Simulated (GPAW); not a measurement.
# Dielectric function and optical constants of SrLiAlO3

Wanted: where SrLiAlO3 starts to absorb, how strongly, and its refractive index.

Calculated with GPAW 26.7.0; DFT, RPBE, plane-wave PAW (GPAW data sets), scalar-relativistic, RPA, optical limit.

### Step 1. The structure

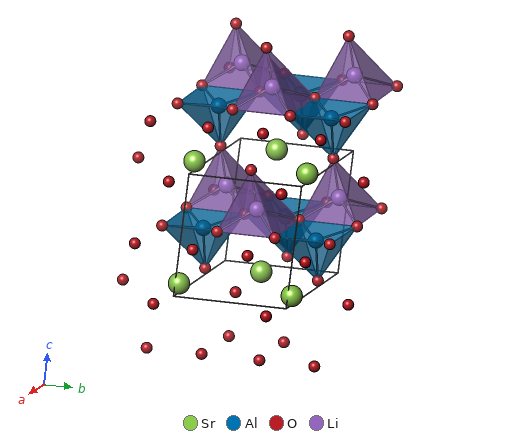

Start, viewed slightly off an axis; strontium green, aluminium blue, oxygen red, lithium purple. 1×1×2 cells are drawn. This picture shows the conventional cell, with its axes. Some periodic images of atoms are drawn too.

### Step 2. Ground state

The self-consistent density comes first; it also tells whether there is a gap, which decides the occupations and the need for a Drude term.

This step: DFT, RPBE, plane-wave PAW (GPAW data sets), scalar-relativistic, ground state (GPAW 26.7.0).

File gs.py:

```python
from ase import Atoms
from ase.dft.bandgap import bandgap
from gpaw import GPAW, PW, FermiDirac

atoms = Atoms(['Sr', 'Al', 'O', 'O', 'O', 'Li'],
              cell=[[2.610772795600, -2.621418079000, 0.000000000000],
                    [2.610772795600, 2.621418079000, 0.000000000000],
                    [-1.919005163300, 0.000000000000, 4.835659245800]],
              scaled_positions=[[0.916969000000, 0.916969000000, 0.081173000000],
                                [0.553169000000, 0.553169000000, 0.428171000000],
                                [0.083134000000, 0.595539000000, 0.506464000000],
                                [0.405444000000, 0.405444000000, 0.057169000000],
                                [0.595539000000, 0.083134000000, 0.506464000000],
                                [0.179080000000, 0.179080000000, 0.670557000000]],
              pbc=[True, True, True])
atoms.calc = GPAW(mode=PW(400), xc='RPBE', kpts={'size': (6, 6, 5), 'gamma': True},
                  occupations=FermiDirac(0.05), maxiter=150, txt='gs.txt')
print('energy (eV)', atoms.get_potential_energy())
print('Fermi level (eV)', atoms.calc.get_fermi_level())
print('valence electrons', atoms.calc.get_number_of_electrons())
print('gap (eV)', bandgap(atoms.calc, output=None)[0])
print('direct gap (eV)', bandgap(atoms.calc, direct=True, output=None)[0])
atoms.calc.write('gs.gpw')
```

Run with:

```bash
> OMP_NUM_THREADS=1 python gs.py
```

Numbers of over 12 decimals in the logs are rounded to 6 here.

What it wrote:

```text
__  _  _
 | _ |_)|_||  |
 |__||  | ||/\| - 26.7.0

Versions:
  Python: 3.12.14
  ASE:    3.29.0
  Numpy:  2.5.5
  Scipy:  1.18.1
  Libxc:  7.0.0

Input parameters:
  mode=PW(ecut=400.0),
  kpts=MonkhorstPack(size=(6, 6, 5), gamma=True),
  maxiter=150,
  occupations=Occupations(name='fermi-dirac', width=0.05, fixmagmom=False),
  xc=XC(name='RPBE')

Diagonalizing LCAO Hamiltonian
Converting LCAO to pw mode

        Li  O
          O   Al

              O     Sr

Atoms  # Å, Bohr magnetons
|   | symbol |         x |         y |        z |    initial magnetic moments |
| 0 |     Sr |  4.632224 | -0.000000 | 0.392525 | ( 0.0000,  0.0000,  0.0000) |
| 1 |     Al |  2.066735 | -0.000000 | 2.070489 | ( 0.0000,  0.0000,  0.0000) |
| 2 |      O |  0.799954 |  1.343228 | 2.449087 | ( 0.0000,  0.0000,  0.0000) |
| 3 |      O |  2.007337 | -0.000000 | 0.276450 | ( 0.0000,  0.0000,  0.0000) |
| 4 |      O |  0.799954 | -1.343228 | 2.449087 | ( 0.0000,  0.0000,  0.0000) |
| 5 |     Li | -0.351728 |  0.000000 | 3.242585 | ( 0.0000,  0.0000,  0.0000) |

Unit cell  # Å
| periodic |         x |         y |        z |  lengths |     angles |
|      yes |  2.610773 | -2.621418 | 0.000000 | 3.699725 | 105.087440 |
|      yes |  2.610773 |  2.621418 | 0.000000 | 3.699725 | 105.087440 |
|      yes | -1.919005 |  0.000000 | 4.835659 | 5.202517 |  90.233145 |

Number of symmetries: 2
Symmetry operations  # r_c * U_cc + t_c -> r_c
|   | kind |            matrix            |
| 0 |  E   |  1, 0, 0,  0, 1, 0,  0, 0, 1 |
| 1 |  σ   |  0, 1, 0,  1, 0, 0,  0, 0, 1 |

BZ-sampling:
  Number of BZ points: 180
  Number of IBZ points: 55

  Monkhorst-Pack size: [6, 6, 5]
  Monkhorst-Pack shift: [0.083333, 0.083333, 0.0]

K-points  # in reciprocal-cell coordinates
|     |                                coordinates |     weight |
|   0 | (  0.00000000,   0.00000000,   0.00000000) | 0.00555556 |
|   1 | (  0.00000000,   0.00000000,   0.20000000) | 0.01111111 |
|   2 | (  0.00000000,   0.00000000,   0.40000000) | 0.01111111 |
|   3 | (  0.16666667,  -0.16666667,   0.00000000) | 0.01111111 |
|   4 | (  0.16666667,  -0.16666667,   0.20000000) | 0.02222222 |
|   5 | (  0.16666667,  -0.16666667,   0.40000000) | 0.02222222 |
|   6 | (  0.16666667,   0.00000000,  -0.40000000) | 0.02222222 |
|   7 | (  0.16666667,   0.00000000,  -0.20000000) | 0.02222222 |
|   8 | (  0.16666667,   0.00000000,   0.00000000) | 0.02222222 |
|   9 | (  0.16666667,   0.00000000,   0.20000000) | 0.02222222 |
| ... |                                            |            |
|  54 | (  0.50000000,   0.50000000,   0.40000000) | 0.01111111 |

Plane wave coefficients: 1227
Cutoff: 400.0 eV

Spin-components: 1 (collinear spins)
Bands:           24
Projectors:      28
Spin-degeneracy: 2
Datatype:        complex128

Parallelization:
  kpt:    1
  domain: 1
  band:   1

Density:
  Valence electrons: 32.0
  Components: 1
  Grid points: [18 18 24]
  Charge: 0.0  # |e|

Potential:
  Grid points: [18 18 24]

species:
  Sr:
    name:    Strontium
    id:
    Z:       38.0
    valence: 10
    core:    28
    charge:  0.0  # [|e|]
    compensation charges:
      type: gauss
      rc: 0.40  # [Å]
      lmax: 2
    cutoffs:
      filter: 2.39  # [Å]
      core: 1.85  # [Å]
    projectors
    | kind |    occ | energy [eV] | rcut [Å] |
    |   4s |  2.000 |     -40.924 |    1.291 |
    |   5s |  2.000 |      -3.484 |    1.291 |
    |   4p |  6.000 |     -22.868 |    1.291 |
    |    p |        |       4.343 |    1.291 |
    |    d |        |       0.000 |    1.254 |

    Using partial waves for Sr as LCAO basis

  Al:
    name:    Aluminium
    id:
    Z:       13.0
    valence: 3
    core:    10
    charge:  0.0  # [|e|]
    compensation charges:
      type: gauss
      rc: 0.34  # [Å]
      lmax: 2
    cutoffs:
      filter: 1.91  # [Å]
      core: 2.36  # [Å]
    projectors
    | kind |    occ | energy [eV] | rcut [Å] |
    |   3s |  2.000 |      -7.732 |    1.085 |
    |   3p |  1.000 |      -2.717 |    1.085 |
    |    s |        |      19.479 |    1.085 |
    |    p |        |      24.495 |    1.085 |
    |    d |        |       0.000 |    1.085 |

    Using partial waves for Al as LCAO basis

  O:
    name:    Oxygen
    id:
    Z:       8.0
    valence: 6
    core:    2
    charge:  0.0  # [|e|]
    compensation charges:
      type: gauss
      rc: 0.21  # [Å]
      lmax: 2
    cutoffs:
      filter: 1.17  # [Å]
      core: 0.83  # [Å]
    projectors
    | kind |    occ | energy [eV] | rcut [Å] |
    |   2s |  2.000 |     -24.041 |    0.688 |
    |   2p |  4.000 |      -8.984 |    0.598 |
    |    s |        |       3.170 |    0.688 |
    |    p |        |      18.228 |    0.598 |
    |    d |        |       0.000 |    0.619 |

    Using partial waves for O as LCAO basis

  Li:
    name:    Lithium
    id:
    Z:       3.0
    valence: 1
    core:    2
    charge:  0.0  # [|e|]
    compensation charges:
      type: gauss
      rc: 0.33  # [Å]
      lmax: 2
    cutoffs:
      filter: 1.91  # [Å]
      core: 2.55  # [Å]
    projectors
    | kind |    occ | energy [eV] | rcut [Å] |
    |   2s |  1.000 |      -2.901 |    1.058 |
    |   2p |  0.000 |      -1.114 |    1.058 |
    |    s |        |      24.311 |    1.058 |

    Using partial waves for Li as LCAO basis

Reference energy: -99442.967782  # eV

eigensolver:
  PPCG
  Converge bands: occupied
  niter=2

density mixing:
  MSR1-Mixer
  Pratt-step length: 0.05
  Maximum mixing coefficient: 0.75
  Old densities: 10
  SVD Regularization: 0.005
  Good broyden scale: 1.0
  Trust region scale: 1.0
  Backstep threshold: 4.0
  History deletion threshold: 6.0
  Fourier metric: weight=20.0, sigma=0.015

occupation numbers:
  Fermi-Dirac:
    width: 0.0500  # eV

poisson solver:
  ecut: 3200.0  # eV

xc functional:
  name: RPBE with 2 nearest neighbor stencil

convergence criteria:
- Maximum [total energy] change in last 3 cyles: 0.0005 eV / valence electron
- Maximum integral of absolute [dens]ity change: 0.0001 electrons / valence electron
- Maximum integral of absolute [eigenst]ate change: 4e-08 eV^2 / valence electron
maximum number of iterations: 150

SCF iterations
|iter     |      energy | eigst |  dens |
|iter:   1||  -33.759151 | -0.05 |       |
|iter:   2||  -32.971005 | -1.95 | -0.86 |
|iter:   3||  -30.702754 | -0.97 | -0.91 |
|iter:   4||  -30.719675 | -2.69 | -1.40 |
|iter:   5||  -30.742374 | -3.16 | -1.70 |
|iter:   6||  -30.743582 | -4.31 | -2.59 |
|iter:   7||  -30.743647c| -4.96 | -2.99 |
|iter:   8||  -30.743691c| -5.88 | -3.30 |
|iter:   9||  -30.743700c| -6.79 | -3.75 |
|iter:  10||  -30.743700c| -8.33c| -4.57c|

Converged in 10 steps
SCF loop duration: 16.338 s (1.634 s/step)
Energy contributions relative to reference atoms: (reference = -99442.967782)

Energy contributions:
  Kinetic:          21.205209
  Coulomb:          -9.643867
  Zero:             -0.640204
  External:          0.000000
  Xc:              -41.664838
  Entropy:          -0.000000
  Spinorbit:         0.000000
  ----------------------------
  Free energy:     -30.743700
  Extrapolated:    -30.743700

dipole moment: (12.645493, -0.000000, -16.817115)  # |e|*Ang

Fermi level: 7.499
Eigenvalues  # (at kpt = [0.000, 0.000, 0.000])
| band index |      eig [eV] | occ [0-2] |
|          0 |       -27.464 |     2.000 |
|        ... |               |           |
|          8 |         1.327 |     2.000 |
|          9 |         1.769 |     2.000 |
|         10 |         4.379 |     2.000 |
|         11 |         4.420 |     2.000 |
|         12 |         4.573 |     2.000 |
|         13 |         4.705 |     2.000 |
|         14 |         5.338 |     2.000 |
|         15 |         5.342 |     2.000 |
|         16 |         9.407 |     0.000 |
|         17 |        10.879 |     0.000 |
|         18 |        11.694 |     0.000 |
|         19 |        13.508 |     0.000 |
|         20 |        13.675 |     0.000 |
|         21 |        13.782 |     0.000 |
|         22 |        14.448 |     0.000 |
|         23 |        17.153 |     0.000 |

Gap: 3.010 eV
Transition (v -> c):
  (s=0, k=54, n=15, [0.50, 0.50, 0.40]) -> (s=0, k=0, n=16, [0.00, 0.00, 0.00])
Direct/indirect transitions are different
Direct gap: 4.064 eV
Transition at: (s=0, k=0, n=15, [0.00, 0.00, 0.00])

--- standard output ---
energy (eV) -30.743700
Fermi level (eV) 7.499102
valence electrons 32.0
gap (eV) 3.010347
direct gap (eV) 4.064482
```

Elapsed: 20 s, on 1 thread of Intel Xeon 6975P-C (Granite Rapids), shared host; peak memory 0.18 GiB.

Read-outs, printed or worked out from the files:

```
energy                 : -30.74 eV
Fermi energy           : 7.499 eV
gap on the k-mesh      : 3.010 eV
direct gap on the mesh : 4.064 eV
electrons              : 32
```

There is a gap, 3.01 eV on this mesh (points off the mesh can give less), so no carriers' term is needed.

### Step 3. Bands for the response

At the fixed density, many empty bands are solved on the mesh of the response, since the spectrum sums over them.

This step: DFT, RPBE, plane-wave PAW (GPAW data sets), scalar-relativistic, bands at fixed density (GPAW 26.7.0).

File nscf.py:

```python
from ase.dft.bandgap import bandgap
from gpaw import GPAW, FermiDirac

calc = GPAW('gs.gpw').fixed_density(kpts={'size': (8, 8, 6), 'gamma': True}, nbands=46, convergence={'bands': 40},
                                    occupations=FermiDirac(0.001), txt='nscf.txt')
print('gap (eV)', bandgap(calc, output=None)[0])
print('direct gap (eV)', bandgap(calc, direct=True, output=None)[0])
print('top band over the Fermi level (eV)', min(calc.get_eigenvalues(kpt=k)[39] for k in range(len(calc.get_ibz_k_points()))) - calc.get_fermi_level())
calc.write('full.gpw', mode='all')
```

Run with:

```bash
> OMP_NUM_THREADS=1 python nscf.py
```

What it wrote:

```text
Diagonalizing LCAO Hamiltonian
Converting LCAO to pw mode
convergence criteria:
- Maximum integral of absolute [eigenst]ate change: 4e-08 eV^2 / valence electron
maximum number of iterations: 150

SCF iterations
|iter     |      energy | eigst |  dens |
|iter:   1||             | +3.05 |       |
|iter:   2||             | +1.76 |       |
|iter:   3||             | +0.76 |       |
|iter:   4||             | -0.34 |       |
|iter:   5||             | -1.34 |       |
|iter:   6||             | -2.30 |       |
|iter:   7||             | -3.13 |       |
|iter:   8||             | -4.02 |       |
|iter:   9||             | -4.85 |       |
|iter:  10||             | -5.73 |       |
|iter:  11||             | -6.54 |       |
|iter:  12||             | -7.25 |       |
|iter:  13||             | -7.87c|       |
SCF steps: 13
  __  _  _
 | _ |_)|_||  |
 |__||  | ||/\| - 26.7.0

Versions:
  Python: 3.12.14
  ASE:    3.29.0
  Numpy:  2.5.5
  Scipy:  1.18.1
  Libxc:  7.0.0

Input parameters:
  mode=PW(ecut=400.0),
  convergence={'bands': 40},
  gpts=array([18, 18, 24]),
  kpts=MonkhorstPack(size=(8, 8, 6), gamma=True),
  maxiter=150,
  nbands=46,
  occupations=Occupations(name='fermi-dirac', width=0.001, fixmagmom=False),
  parallel={},
  xc=XC(name='RPBE')

--- standard output ---
gap (eV) 3.010109
direct gap (eV) 4.064482
top band over the Fermi level (eV) 21.729785
```

It took 78 s on 1 thread; peak memory 0.3 GiB.

(Continued in part 2 of 2.)

[Machine, clock and banner lines and Python warnings are left out of the logs.]

[Logs are printed without paths, hosts, clocks, repeated set-up lines and the standing remarks that a program may print on its own settings, such as how far it seeks lower states.]

[Hosts, paths, dates, database ids (printed as entryN), source tags and the programs' standing remarks are cut or masked in the printed files.]
